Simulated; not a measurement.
HfO2: Wannier-function calculation

System: HfO2 (Fm-3m, 3 atoms in the cell).
Method: maximally localised Wannier functions of PBE bands, plane waves, PAW, no spin polarisation.

The structure derives from an entry of the Crystallography Open Database. The geometry comes from this level: r2SCAN. It belongs to a series of runs on one base structure; here: metal d and anion p, disentangled. Figures and captions count atoms from 1; the log counts them from 0 in places.

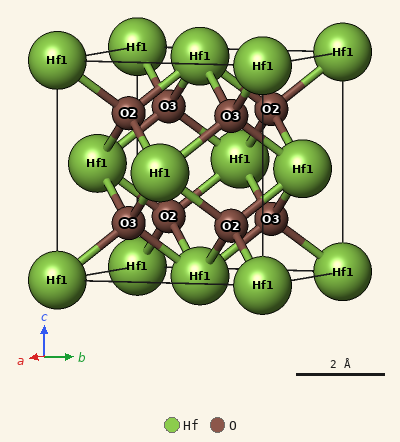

Fig. 1: The structure (ball-and-stick view of the cell 4 times as large as that of the calculation, set on its symmetry axes, seen at an oblique angle; atoms are numbered from 1 in the order of the input). An atom can appear more than once, as a periodic image.

## The input
```yaml
crystal:
  lattice:
    - [0.0, 2.5291823181, 2.5291823181]
    - [2.5291823181, 0.0, 2.5291823181]
    - [2.5291823181, 2.5291823181, 0.0]
  atoms:
    - { symbol: Hf, position: [0.0, 0.0, 0.0] }
    - { symbol: O, position: [0.25, 0.25, 0.25] }
    - { symbol: O, position: [0.75, 0.75, 0.75] }
kpoints:
  mp_grid: { grid: [6, 6, 6] }
  band_path:
    path:
      - [[0.0, 0.0, 0.0], [0.5, -1.023055393031e-34, 0.5], [0.625, 0.25, 0.625]]
      - [[0.375, 0.375, 0.75], [0.0, 0.0, 0.0], [0.5, 0.5, 0.5], [0.5, 0.25, 0.75], [0.5, -1.023055393031e-34, 0.5]]
    npoints: 10
hamiltonian:
  xc: pbe
scf:
  occupations: { method: fixed }
  n_extra_bands: 11
output:
  forces: false
  stress: false
  eigenvalues: true
  wannier:
    kmesh: [6, 6, 6]
    projections: [{ species: Hf, l: d, shell: 5 }, { species: O, l: p, shell: 2 }]
    minimise: true
    write_hr: true
    conv_tol: 1.0e-08
    max_iter: 3000
    disentanglement: { window: [6.2, 29.0], frozen_window: [10.2, 21.0] }
  write_density: true
  write_potential: true
  elf: true
  volumetric_format: npy
```

## File wannier.win
```
! dft wannier90 interface
! projections by site (counted from 0) and shell: 0 5D, 1 2P, 2 2P
! states of the run's bands (counted from 1): 1-26
num_bands = 26
num_wann  = 11
num_iter  = 2000
conv_tol = 1e-8
conv_window = 5
dis_win_min = 6.2
dis_win_max = 29.0
dis_froz_min = 10.2
dis_froz_max = 21.0
dis_num_iter = 10000
guiding_centres = true
write_hr = true

begin unit_cell_cart
Ang
                      0.0             2.5291823181             2.5291823181
             2.5291823181                      0.0             2.5291823181
             2.5291823181             2.5291823181                      0.0
end unit_cell_cart

begin atoms_frac
Hf                       0.0                      0.0                      0.0
O                       0.25                     0.25                     0.25
O                       0.75                     0.75                     0.75
end atoms_frac

mp_grid = 6 6 6
```

Run as:
```bash
dft run input.yaml --threads 4 --pin off --max-ram 3686MiB --backend cpu --events-out ev --progress --plain --runs-dir out
```

## Output
```
scf.n_extra_bands = 11 over 19 filled bands (N_el = 38.0): the run solves 30 bands
Engine: dft, aarch64-unknown-linux-gnu
Pseudopotentials: kind: paw
Pseudopotential: Hf, paw, valence charge 26, recommended cutoff 420 eV (normal), Hf.paw
Pseudopotential: O, paw, valence charge 6, recommended cutoff 420 eV (normal), O.paw
Functional definition: PBE
  parameter kappa = 0.804
  parameter beta = 0.06672455060314922
  exchange = pbe_x(kappa = kappa, mu = beta*pi^2/3)
  correlation = pbe_c(beta = beta)
Crystal: 3 atoms, lattice volume = 32.357 Å³
Basis set: ecut = 420 eV, 609 PW (Γ)
Bands: 30, of which v1, the nominal top of the filled ones, is band 19 counted from 1 (18 counted from 0)
Symmetry: 48 space group operations
Space group: Fm-3m (ITA 225), of the structure as read, at distance tolerance 3.2e-5 Å
k-points: 16 of 216
Non-local potential: Hf, projectors of the file, l = 0: 3, l = 1: 2, l = 2: 2, l = 3: 3
Non-local potential: O, projectors of the file, l = 0: 2, l = 1: 2, l = 2: 1
PAW form: soft (Blöchl's): semilocal exchange-correlation on the pseudo side does not see the compensation charge
PAW one-centre angular grid: Hf, 590 points (default); XC on 64 Gauss nodes
PAW one-centre angular grid: O, 110 points (default); XC on 64 Gauss nodes
Initial density: superposition of atomic densities (neutral atoms: chi_scale 0, normalization atom), corrected by the library's trained network
Initial wavefunctions: pseudopotential atomic-orbital guess
Functional: x = pbe(κ = 0.804, μ = 0.2195149727645171), c = pbe(β = 0.06672455060314922)
SCF iter   1: F=—  HF=-16861.395549 eV  |F-HF|=—  |Δ(HF+E_count)|=         —  Δρ=2.43e-3  dr2=1.33e-3  ethr=1.77e-3  ⟨swp⟩=4.1  Hψ=1591  notcnv=0  defer=141
preconditioner: auto → none  [insulator: Δε(μ)=3.820 eV  Ē_g=24.199 eV  n_scr=14 (ndim 8)  ℏωp=39.2 eV  f_vac=0.062  ε∞_Penn≈3.6]
SCF iter   2: F=—  HF=-16861.396256 eV  |F-HF|=—  |Δ(HF+E_count)|=   7.07e-4  Δρ=1.73e-3  dr2=6.37e-4  ethr=3.51e-6  ⟨swp⟩=2.2  Hψ=899  notcnv=0  defer=144
SCF iter   3: F=—  HF=-16861.396229 eV  |F-HF|=—  |Δ(HF+E_count)|=   2.74e-5  Δρ=7.03e-4  dr2=6.35e-5  ethr=1.68e-6  ⟨swp⟩=2.2  Hψ=631  notcnv=0  defer=144
SCF iter   4: F=—  HF=-16861.396396 eV  |F-HF|=—  |Δ(HF+E_count)|=   1.67e-4  Δρ=7.75e-5  dr2=1.17e-6  ethr=1.67e-7  ⟨swp⟩=2.0  Hψ=699  notcnv=0  defer=119
SCF iter   5: F=—  HF=-16861.396397 eV  |F-HF|=—  |Δ(HF+E_count)|=   9.48e-7  Δρ=3.76e-5  dr2=2.73e-7  ethr=3.07e-9  ⟨swp⟩=2.0  Hψ=720  notcnv=0  defer=124
SCF iter   6: F=-16861.396397 eV  HF=-16861.396397 eV  |F-HF|=2.28e-8  |Δ(HF+E_count)|=   7.14e-9  Δρ=1.85e-5  dr2=4.81e-8  ethr=2.63e-10  ⟨swp⟩=7.9  Hψ=1994  notcnv=0
SCF 1 converged in 6 iterations: F = -16861.396397 eV  dr2 = 4.81e-8
  greatest PAW one-centre occupation: 0.999 electrons in one spin orbital (limit 2), on the Hf atom at site 0 (counted from 0), in its partial waves of l = 3
NSCF: frozen V_eff on 62 k-points
NSCF: frozen V_eff on 19 k-points
the Wannier pass solved 19 of the 216 points of its mesh, and has the states at the others by symmetry: states obtained by the crystal's operations at points that were solved too leave a residual of 2.82e-13 eV (read by the count's bands and the next), within 4.17e-6 eV
SCF converged after 6 iterations
Free energy (F): -16861.396397 eV
Harris-Foulkes:  -16861.396397 eV  (|F-HF|=2.28e-8)
Internal energy: -16861.396397 eV  (E = F + TS)
E sigma→0 (E₀):  -16861.396397 eV
Fermi energy:    16.199978 eV
--- Per-component energies (eV) ---
  E_band       = 59.431532
  E_kinetic    = 772.957246
  E_local      = -5715.821838  (includes V_loc(G=0)·N_el)
  E_nonlocal   = -1147.137229
  E_hartree    = 2624.966390
  E_xc         = -448.171642
  E_vxc        = -455.391703  (∫ρ·V_xc dr)
  E_paw        = -7242.916006  (= ΣΔE_a)
  E_vpaw       = 1354.874317  (= ΣTr[D̂ρ^β])
  E_aug_tail   = 0.005006  (compensation charges beyond the density's cutoff)
  E_ewald      = -5705.278325
  E_smearing   = -0.000000  (= −TS)
  E_closure    = -0.000000  (closes the sum)
  Σ components = -16861.396397   (vs F -16861.396397, Δ=0.00e0)
--- Band table (eV; the first three rows and the last of 16) ---
  k-point 0: bands = ["-44.8008", "-13.3426", "-13.3426", "-13.3426", "-2.6202", "0.2653", "5.3129", "5.3129", "5.3129", "5.3813", "5.3813", "5.3813", "5.5923", "10.7616", "10.7616", "10.7616", "15.5796", "15.5796", "15.5796", "20.0977", "20.0977", "22.0370", "26.7187", "26.7187", "26.7187", "30.3821", "30.3821", "30.3821", "37.2207", "41.1670"]
  k-point 1: bands = ["-44.7972", "-13.4640", "-13.3558", "-13.3558", "-2.2624", "0.0256", "5.3184", "5.3184", "5.3201", "5.3714", "5.3714", "5.3815", "5.5157", "11.0281", "11.0281", "11.5010", "14.8271", "15.1135", "15.1135", "20.5545", "20.5545", "22.9760", "25.6669", "26.2841", "26.2841", "29.5860", "31.3107", "31.3107", "39.3673", "39.9268"]
  k-point 2: bands = ["-44.7898", "-13.6927", "-13.3821", "-13.3821", "-1.6029", "-0.3069", "5.3246", "5.3246", "5.3407", "5.3596", "5.3596", "5.3821", "5.4204", "11.5615", "11.5615", "12.8635", "13.6317", "14.5083", "14.5083", "20.9208", "20.9208", "23.1034", "25.7555", "25.7555", "25.8074", "28.4415", "33.6159", "33.6159", "38.2739", "38.2739"]
  k-point 15: bands = ["-44.7812", "-13.7417", "-13.5643", "-13.4742", "-0.7647", "-0.5540", "5.3371", "5.3409", "5.3435", "5.3476", "5.3505", "5.3613", "5.3847", "10.2587", "11.7612", "13.1371", "14.0802", "14.7059", "16.0460", "20.6823", "21.5891", "23.0780", "23.7483", "24.5426", "29.3085", "30.5319", "31.0023", "33.1057", "35.0880", "36.3009"]
Wannier search: line search 1 of at most 3000: gauge-dependent spread (as the search counts it) 0.4720362 Å², largest recent change 4.5e-1 Å² and fall left 2.1e-4 Å² against conv_tol 1.0e-8 Å², 0 stops escaped
```

## File rho_z.tsv
```
# z_ang	rho[e/angstrom^3]
# format = dft-planar-average/11
# lattice	0.000000000	2.529182318	2.529182318
# lattice	2.529182318	0.000000000	2.529182318
# lattice	2.529182318	2.529182318	0.000000000
# sites	3
# site	72	0.000000000	0.000000000	0.000000000
# site	8	1.264591159	1.264591159	1.264591159
# site	8	3.793773477	3.793773477	3.793773477
0.000000	2.637094e0
0.149033	2.514281e0
0.298067	2.198270e0
0.447100	1.805766e0
0.596134	1.441677e0
0.745167	1.155442e0
0.894201	9.435549e-1
1.043234	7.764627e-1
1.192268	6.269917e-1
1.341301	4.883973e-1
1.490335	3.754928e-1
1.639368	3.060039e-1
1.788402	2.836417e-1
1.937435	3.060039e-1
2.086469	3.754928e-1
2.235502	4.883973e-1
2.384536	6.269917e-1
2.533569	7.764627e-1
2.682603	9.435549e-1
2.831636	1.155442e0
2.980670	1.441677e0
3.129703	1.805766e0
3.278737	2.198270e0
3.427770	2.514281e0
```

## File wannier.spreads.toml
```
omega_i_ang2 = 11.571229607359744
omega_d_ang2 = 0.0028731449058275464
omega_od_ang2 = 0.4539249339377391
omega_total_ang2 = 12.02802768620331
least_projectability = 0.3773455183737987
b_vectors_match_mmn = true
n_iter = 67
converged = true
rejected_fitted_steps = 0
dis_converged = true
dis_n_iter = 44
dis_n_moved = 0
dis_level_miss = 0.0003878736884970328

[[wannier]]
r = [3.8009918007928047, 3.7901547408466505, 3.7901375520329488]
spread = 0.7818229105015604

[[wannier]]
r = [1.257373004523764, 1.2682101676785813, 1.268226978520308]
spread = 0.7818229441631512

[[wannier]]
r = [1.2682122902004105, 1.2573393249026383, 1.2682175931780326]
spread = 0.7818539870541787

[[wannier]]
r = [3.7901521703629935, 3.801025446203409, 3.7901471555367054]
spread = 0.7818540216991678

[[wannier]]
r = [1.268225533710246, 1.2681911502675396, 1.2573557849127972]
spread = 0.7818847862005329

[[wannier]]
r = [3.7901390895261264, 3.7901730560336775, 3.8010088864585563]
spread = 0.7818848983122564

[[wannier]]
r = [-0.00000003127366333786485, -0.00000004725165243519214, 0.000000013202522414100853]
spread = 1.365849271824601

[[wannier]]
r = [0.00000007126345891943918, 0.000000028280788005296787, -0.000000030537618852627225]
spread = 1.4720048829634196

[[wannier]]
r = [-0.00000007537181386069898, -0.000000007964586631365355, -0.00000001567527440971992]
spread = 1.491601195808659

[[wannier]]
r = [0.000000024547743225174014, -0.000000020653059553451187, 0.00000006097531910437948]
spread = 1.501377497054474

[[wannier]]
r = [0.000000030312180743267955, 0.00000007162282439487927, -0.000000050132983840791506]
spread = 1.506071290620926

[[curvature_check]]
after_line_search = 8
omega_tilde_before_ang2 = 0.47149282151202576
krylov_steps = 82
lowest_ritz_value_ang2 = -0.013601246722007443
residual_ang2 = 7.803613835154511e-20
settled = true
first_negative_step = 2
curvature_along_ang2 = -0.009267374016044804
angle_rad = 1.5707963267948966
omega_tilde_after_ang2 = 0.46180854605240446
outcome = "escaped"

[[curvature_check]]
after_line_search = 58
omega_tilde_before_ang2 = 0.45679873327273673
krylov_steps = 53
lowest_ritz_value_ang2 = -5.306702496563648e-5
residual_ang2 = 3.4661393295361585e-13
settled = true
first_negative_step = 19
curvature_along_ang2 = -5.306702496563645e-5
angle_rad = 0.08736873764174789
omega_tilde_after_ang2 = 0.4567982161003794
outcome = "escaped"

[[curvature_check]]
after_line_search = 67
omega_tilde_before_ang2 = 0.45679807884356666
krylov_steps = 52
lowest_ritz_value_ang2 = 2.6468722463882493e-5
residual_ang2 = 3.86804999848141e-13
settled = true
outcome = "no-negative-curvature"
```

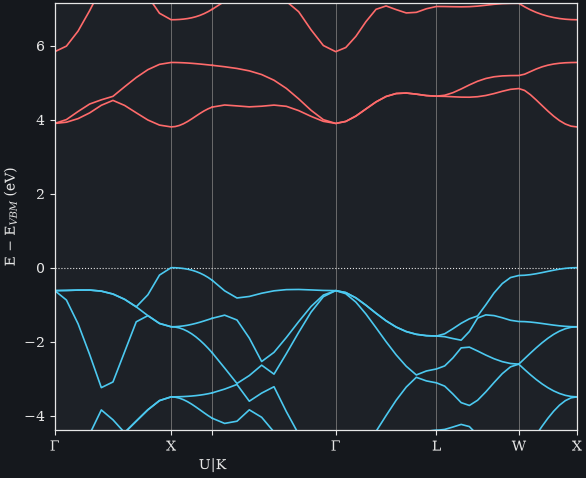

Fig. 2: Band structure along Γ–X–U|K–Γ–L–W–X, with energies from the valence-band top. There is a gap of 3.80 eV on this path, direct, at X.

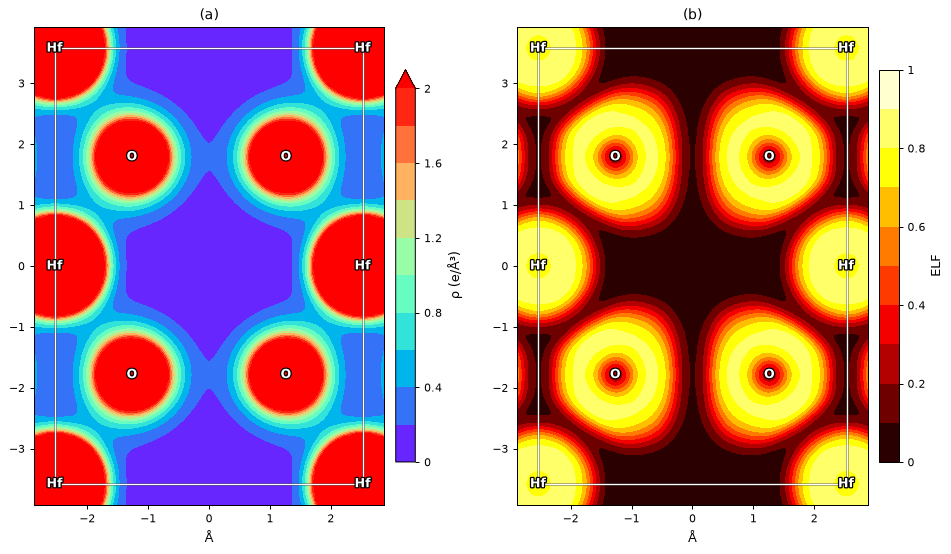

Fig. 3: (a) valence pseudo-density; (b) ELF on the (101) plane of the conventional cell. The section cuts through Hf and O sites. Hf–O (2.19 Å): ρ at the midpoint is about 0.58 e/Å³; the ELF peaks at about 0.85 in the valence shell of O, 0.6 Å from its nucleus, and drops to about 0.15 between the two atoms. Away from the nuclei the density in this plane falls to 0.02 e/Å³ at its lowest. The strong features right at Hf lie inside the PAW spheres (semicore, d or f shells) and say nothing about bonding. Core electrons are frozen (PAW), so the fields are smoothed inside the atomic spheres.

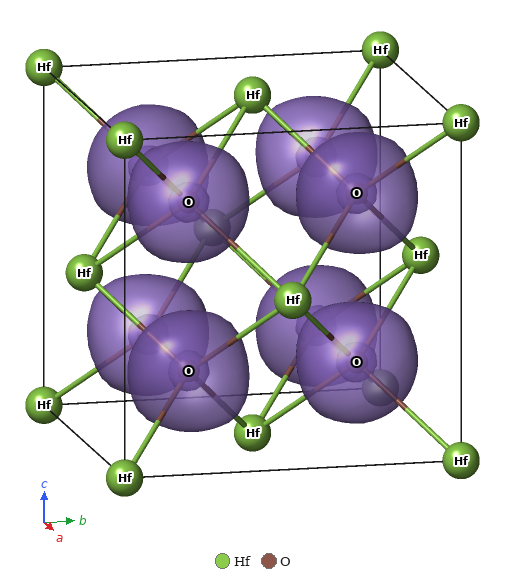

Fig. 4: Isosurface of the ELF at 0.6 (purple), seen slightly off an axis. Only the valence region is drawn (cores and ρ < 0.01 e/Å³ removed). Sticks mark near contacts. The outline is the cell set on symmetry axes. Along the contacts the grid gives the following. Hf–O (2.19 Å): the ELF peaks at about 0.85 in the valence shell of O, 0.6 Å from its nucleus, and drops to about 0.15 between the two atoms.

## Results in brief

- outcome: converged
- space group (tolerance 0.01 Å): Fm-3m (225)
- electrons treated: 38
- free energy: −16861.3964 eV
- total spread of the Wannier functions: 12.028 Å²
- Fermi energy: 16.200 eV
- gap on the k-point mesh: 3.80 eV
- hardware: 4 threads of Arm Neoverse V1, 24 GiB of memory available, shared host
- wall time: 3 s (CPU time 8.2 s)
- peak memory: 0.35 GiB

Spin–orbit coupling is left out, which matters for Hf.
